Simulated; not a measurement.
# 1T-SnO₂ monolayer: density of states by element and shell

1T-SnO₂ monolayer, with a = 3.231 Å in the plane. Computed with LDA (a plane-wave cutoff of 420 eV and 12 × 12 × 1 k-points). The curves are smoothed (Gaussian, σ = 0.18 eV). Zero is the top of the valence band.

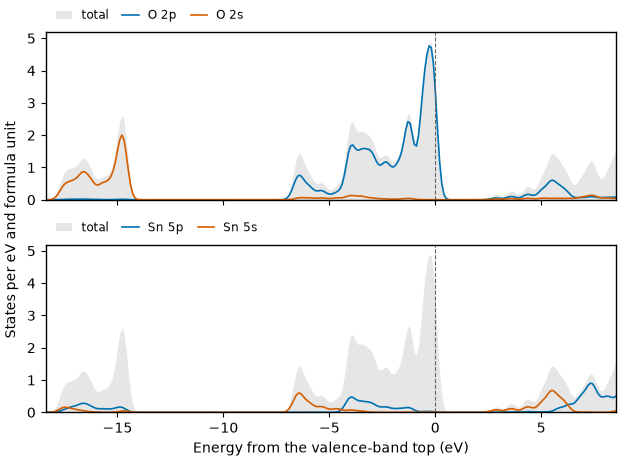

The uppermost 1 eV of the filled states is almost purely O 2p (97 %). Above the gap of 2.5 eV, the first 1.5 eV of empty states are a mix of Sn 5s (43 %), O 2p (35 %) and O 2s (14 %). Two groups of filled states stand apart in the plot, 7.6 eV from each other: 12 electrons per formula unit between −6.8 and 0.0 eV (O 2p leads) and 4 electrons per formula unit between −17.8 and −14.4 eV (O 2s leads). The highest peak of filled states in the plot, at about −0.3 eV, is almost purely O 2p (97 %).

LDA as a rule gives too small a gap.

Cost of the run (SCF, states at listed k-points, fields at the nuclei and DOS, LDA, SnO2, 3 atoms, k-mesh 12×12×1, cutoff 420 eV): 1.8 s of wall time on 8 threads of Intel Xeon Platinum 8581C at 2.10GHz (Emerald Rapids), shared host.
